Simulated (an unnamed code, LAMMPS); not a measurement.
**What do other settings change for glassy 75Sc2O3-25SiO2 (mol %) (72 atoms)?**

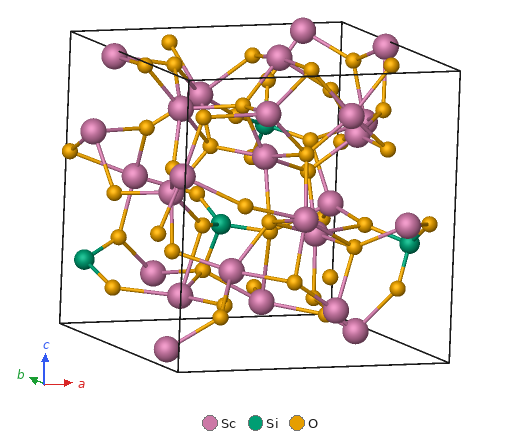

The cell (scandium pink, silicon teal, oxygen orange). Bonds to atoms that aren't drawn are left out. Some periodic images of atoms are drawn too.

Density of this cell: 3.41 g/cm³. The cell holds 72 atoms: 24 Sc, 4 Si and 44 O. Cell: a = 9.736 Å, b = 9.736 Å, c = 9.736 Å, α = 90.0°, β = 90.0°, γ = 90.0°. 72 atoms (24 Sc, 4 Si, 44 O) placed at random at 3.36 g/cm³, melted at 4000 K for 10 ps at fixed volume with the Morse and Coulomb pair potential with partial charges (Pedone, Malavasi, Menziani, Cormack and Segre, J. Phys. Chem. B 110, 11780 (2006)). Quenched from 4000 K to 300 K at 5 K/ps and fixed volume, held 10 ps at zero pressure.

Geometry: as in the input.

Reference run: Kohn-Sham DFT, PBE, PAW (set soft_2), plane waves (unnamed code), cutoff 420 eV, Γ point, fixed occupations.

```
r.m.s. force component                           : 1.017 eV/Å
pressure                                         : -0.8682 GPa
gap (highest filled to lowest empty level) : 3.26 eV
SCF cycles                                       : 10
time                                             : 16 s on 4 threads of Arm Neoverse V1, shared host
```

**Question.** The same geometry is run again with each of these changes. How far do the results move, and how long does each run take?
- functional HSE06
- functional r2SCAN (500 eV)
- functional LDA
- functional PBE0
- functional PBEsol
- functional B3LYP

Each row is set against the plane-wave reference (Kohn-Sham DFT, PBE, PAW (set soft_2), plane waves; r.m.s. force component 1.02 eV/Å). Times are for 4 threads of Arm Neoverse V1, shared host. The reference's time includes grids, which some other runs skip.

| run | Δ force, r.m.s. (meV/Å) | share of r.m.s. force (%) | Δ pressure (GPa) | Δ gap (eV) | cycles | time | host memory (GiB) |
| --- | --- | --- | --- | --- | --- | --- | --- |
| reference | - | - | - | - | 10 | 16 s | 1.3 |
| functional HSE06 | 122 | 12.0 | -4.07 | 1.63 | 23 | 4.5 min | 2.9 |
| functional r2SCAN (500 eV) | 99.1 | 9.75 | -3.52 | 0.430 | 10 | 35 s | 2.4 |
| functional LDA | 109 | 10.7 | -9.30 | -0.102 | 11 | 14 s | 1.2 |
| functional PBE0 | 123 | 12.1 | -4.14 | 2.40 | 22 | 4.5 min | 2.9 |
| functional PBEsol | 48.0 | 4.72 | -4.64 | -0.0393 | 10 | 14 s | 1.3 |
| functional B3LYP | 129 | 12.7 | -0.956 | 1.90 | 21 | 3.8 min | 2.9 |

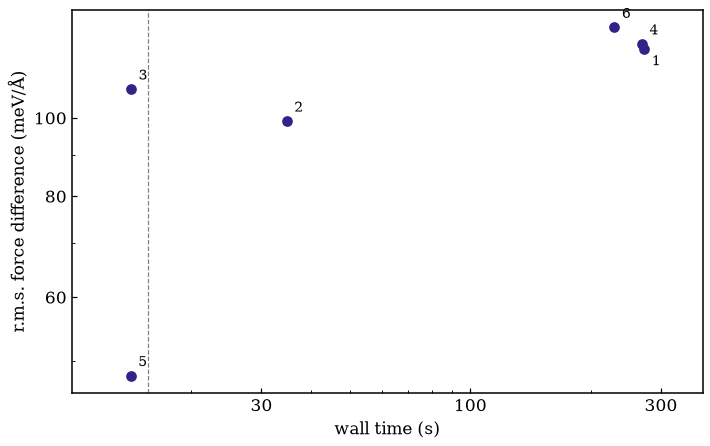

Force difference from the reference against wall time; the dashed line marks the reference's time. Points: 1 functional HSE06; 2 functional r2SCAN (500 eV); 3 functional LDA; 4 functional PBE0; 5 functional PBEsol; 6 functional B3LYP.

Among the changes of functional, dispersion, potentials or spin set against this reference, functional B3LYP moves the forces most, by 129 meV/Å r.m.s. (13 %). The gap changes by +1.63 eV with HSE06. 

[Logs are printed without paths, hosts, clocks, repeated set-up lines and the standing remarks that a program may print on its own settings, such as how far it seeks lower states.]

[Hosts, paths, dates, database ids (printed as entryN), source tags and the programs' standing remarks are cut or masked in the printed files.]
